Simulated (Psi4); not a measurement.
**r2SCAN/6-311+G(d,p) run of SF4 (sulfur tetrafluoride)**

Aim: the vertical ionisation energy of SF4 (sulfur tetrafluoride) at r2SCAN/6-311+G**, from 2 runs. 

The calculation is run with Psi4 1.11.

**Measured values to compare with.**

NIST CCCBDB quotes, for the gas: dipole moment 0.63 D.

The results are compared with them further down.

## (1) The system as given

The species is SF4 (5 atoms), meant as a singlet with charge 0. As SMILES, `FS(F)(F)F`. Geometry: relaxed at PBE0-D4/def2-TZVP.

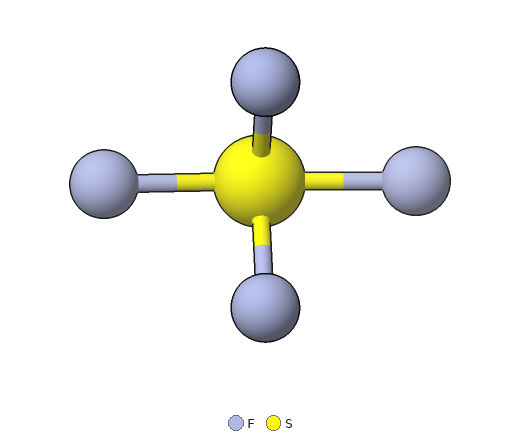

The structure, seen from a chosen angle (fluorine light blue, sulfur yellow).

## (2) Energy and gradient at r2SCAN/6-311+G(d,p)

job.inp reads:

```
memory 1600 mb

molecule mol {
  0 1
  F
  S 1 1.553097
  F 2 1.648978 1 87.63915
  F 2 1.649013 1 87.63669 3 -174.22869
  F 2 1.55309 1 101.28129 4 87.1125
  units angstrom
  symmetry c1
  no_reorient
  no_com
}

set basis 6-311+G**
set puream true
set e_convergence 1e-09
set d_convergence 1e-08
set scf_type pk
set dft_radial_points 99
set dft_spherical_points 590

gradient("r2scan")
```

On the command line:

```console
$ psi4 -n 1 job.inp job.out
```

job.out:

```text
[...]
  Running in c1 symmetry.
[...]
  Nuclear repulsion =  298.719021798972108
[...]
  Multiplicity = 1
[...]
  Nalpha       = 26
  Nbeta        = 26
[...]
    Number of basis functions: 118
[...]
   @RKS iter   1:  -797.24543176057864    2.75382e-01   6.71882e-03 DIIS/ADIIS
[...]
   @RKS iter  11:  -797.42255299032979   -2.31921e-11   5.09553e-09 DIIS
[...]
    Orbital Energies [Eh]
    ---------------------
    Doubly Occupied:
       1A    -88.834948     2A    -24.583280     3A    -24.583275
       4A    -24.509507     5A    -24.509484     6A     -8.128127
       7A     -6.074437     8A     -6.073251     9A     -6.065600
      10A     -1.335052    11A     -1.265806    12A     -1.192752
      13A     -1.175992    14A     -0.773450    15A     -0.617009
      16A     -0.592655    17A     -0.578049    18A     -0.502404
      19A     -0.489140    20A     -0.468403    21A     -0.465755
      22A     -0.417248    23A     -0.406985    24A     -0.393600
      25A     -0.386649    26A     -0.327675
[...]
  @RKS Final Energy:  -797.42255299032979
   => Energetics <=
    Nuclear Repulsion Energy =            298.7190217989721077
    One-Electron Energy =               -1699.5788604778954323
    Two-Electron Energy =                 670.9081857221146947
    DFT Exchange-Correlation Energy =     -67.4709000335211755
    Empirical Dispersion Energy =           0.0000000000000000
    VV10 Nonlocal Energy =                  0.0000000000000000
    Total Energy =                       -797.4225529903297911
[...]
 Multipole Moments:
 ------------------------------------------------------------------------------------
     Multipole            Electronic (a.u.)      Nuclear  (a.u.)        Total (a.u.)
 ------------------------------------------------------------------------------------
 L = 1.  Multiply by 2.5417464519 to convert [e a0] to [Debye]
 Dipole X            :         -0.2331043            0.4790621            0.2459578
 Dipole Y            :         -0.0118751            0.0241249            0.0122498
 Dipole Z            :         -0.1914656            0.3933970            0.2019314
 Magnitude           :                                                    0.3184676
[...]
  -Total Gradient:
     Atom            X                  Y                   Z
    ------   -----------------  -----------------  -----------------
       1       -0.000562297004    -0.000022530888     0.031698009231
       2       -0.032478069283    -0.001657284376    -0.026676131010
       3       -0.000402273357     0.026955133425     0.000788390095
       4        0.002302642034    -0.026851458014     0.000785199689
       5        0.030945322194     0.001566402602    -0.006755486360
[...]
```

It took 27 s on 1 thread of Intel Xeon 6975P-C (Granite Rapids), shared host; peak memory 0.71 GiB.

## (3) The doublet cation: the energy at U-r2SCAN/6-311+G(d,p)

f4s.xyz reads:

```xyz
5
F4S
F     -0.561200    -0.228000     1.172800
S      0.064000    -0.357400    -0.243000
F      1.536700    -0.462000     0.491400
F     -1.440100    -0.077300    -0.858200
F      0.400600     1.124600    -0.563100
```

job.py reads:

```python
import psi4

psi4.set_memory('1600 MB')
psi4.set_num_threads(1)
psi4.core.set_output_file('output.dat', False)

with open('f4s.xyz') as f:
    atoms = ''.join(f.readlines()[2:])
mol = psi4.geometry('1 2\n' + atoms + 'symmetry c1')

psi4.set_options({
    'basis': '6-311+G**',
    'reference': 'uks',
    'puream': True,
    'e_convergence': 1e-09,
    'd_convergence': 1e-08,
    'scf_type': 'pk',
    'dft_radial_points': 99,
    'dft_spherical_points': 590,
    'maxiter': 200,
})

E, wfn = psi4.energy("R2SCAN", return_wfn=True)
psi4.oeprop(wfn, "WIBERG_LOWDIN_INDICES", "MULLIKEN_CHARGES", "QUADRUPOLE")
print(f'R2SCAN energy: {E:.10f} Eh')
```

On the command line:

```console
$ python job.py
```

output.dat, shortened:

```text
[...]
  Running in c1 symmetry.
[...]
  Nuclear repulsion =  298.719038940446751
[...]
  Multiplicity = 2
[...]
  Nalpha       = 26
  Nbeta        = 25
[...]
    Number of basis functions: 118
[...]
   @UKS iter   1:  -796.75176409145070    7.69050e-01   6.41152e-03 ADIIS/DIIS
[...]
   @UKS iter  15:  -796.95704264577887   -7.95808e-13   2.75533e-09 DIIS
[...]
   @S^2 Observed:                7.570139145E-01
[...]
  @UKS Final Energy:  -796.95704264577887
   => Energetics <=
    Nuclear Repulsion Energy =            298.7190389404467510
    One-Electron Energy =               -1684.0036023767938786
    Two-Electron Energy =                 655.3446042192152845
    DFT Exchange-Correlation Energy =     -67.0170834286470694
    Empirical Dispersion Energy =           0.0000000000000000
    VV10 Nonlocal Energy =                  0.0000000000000000
    Total Energy =                       -796.9570426457788699
[...]
 Multipole Moments:
 ------------------------------------------------------------------------------------
     Multipole            Electronic (a.u.)      Nuclear  (a.u.)        Total (a.u.)
 ------------------------------------------------------------------------------------
 L = 1.  Multiply by 2.5417464519 to convert [e a0] to [Debye]
 Dipole X            :          0.0289131            0.0908802            0.1197934
 Dipole Y            :         -0.1613479           -0.5074810           -0.6688289
 Dipole Z            :         -0.1096630           -0.3450325           -0.4546955
 Magnitude           :                                                    0.8175760
 L = 2.  Multiply by 1.3450342976 to convert [e a0^2] to [Debye ang]
 Quadrupole XX       :       -179.0670120          158.0502123          -21.0167997
 Quadrupole XY       :          1.8041122           -1.8789873           -0.0748751
[...]
  Mulliken Charges: (a.u.)
   Center  Symbol    Alpha    Beta     Spin     Total
       1     F     4.52684  4.50028  0.02656 -0.02712
       2     S     7.71544  7.36072  0.35472  0.92385
       3     F     4.61543  4.31937  0.29606  0.06520
       4     F     4.61546  4.31934  0.29612  0.06520
       5     F     4.52684  4.50029  0.02655 -0.02713
   Total alpha = 26.00000, Total beta = 25.00000, Total charge =  1.00000
  Wiberg Bond Indices using Orthogonal Lowdin Orbitals:
  Total Bond Index:
[...]
```

Standard output:

```text
Memory set to   1.490 GiB by Python driver.
  Threads set to 1 by Python driver.
R2SCAN energy: -796.9570426458 Eh
```

Wall time 40 s (1 thread of Intel Xeon 6975P-C (Granite Rapids), shared host); peak memory 0.7 GiB.

## (4) Results

At r2SCAN/6-311+G**:

```
                                          quantity          value
                         singlet SF4: total energy  -797.42255 Eh
                        singlet SF4: dipole moment         0.81 D
                          singlet SF4: HOMO energy       -8.92 eV
                          singlet SF4: LUMO energy       -3.26 eV
                        singlet SF4: HOMO–LUMO gap        5.65 eV
             singlet SF4: largest force on an atom     2.163 eV/Å
                      doublet cation: total energy  -796.95704 Eh
doublet cation: HOMO energy (highest over α and β)      -18.27 eV
 doublet cation: LUMO energy (lowest over α and β)      -16.37 eV
                              doublet cation: ⟨S²⟩          0.757
vertical ionisation energy (to the doublet cation)      12.667 eV
```

**Reading.** The vertical ionisation energy comes to 12.67 eV (1222 kJ/mol). The largest force (singlet SF4) is 2.16 eV/Å: the shape isn't a stationary point for this species at this level. −ε(HOMO) before ionisation, 8.92 eV, is 3.75 eV below this ionisation energy. At r2SCAN/6-311+G**: The measured dipole moment is 0.63 D (NIST CCCBDB); the computed value is 0.18 D (28 %) too high. Mulliken charges (doublet cation) run from -0.03 on F5 to +0.92 on S2; in a basis this large or diffuse they mean little.
